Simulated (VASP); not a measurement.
# AlN: electron bands by PBE and TB-mBJ

AlN (space group P6₃mc, No. 186); a = 3.130 Å and c = 5.015 Å. The same cell and path were run with PBE and TB-mBJ in VASP. Each set has its zero at its own valence-band top.

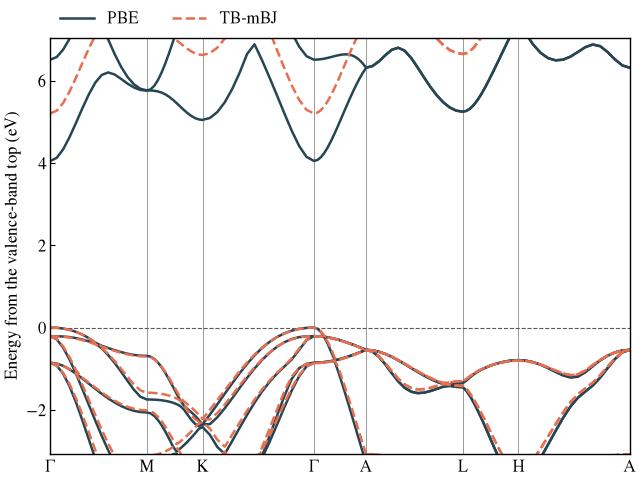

| functional | gap on the path (eV) | smallest vertical gap (eV) | valence top | conduction bottom |
| --- | --- | --- | --- | --- |
| PBE | 4.05 | 4.05 | Γ | Γ |
| TB-mBJ | 5.20 | 5.20 | Γ | Γ |

TB-mBJ gives the widest gap on this path, 5.20 eV, and PBE the narrowest, 4.05 eV: 1.15 eV apart. Both band edges stay at the same points.

Unless a measurement is named, the values are calculated.

What the underlying runs cost (VASP, SCF and bands, AlN, 4 atoms, k-mesh 7×7×4, cutoff 520 eV), all on 4 MPI ranks of AMD EPYC 9R45 (Zen 5), shared host:

| level | wall time |
| --- | --- |
| PBE | 8.8 s |
| TB-mBJ | 24 s |
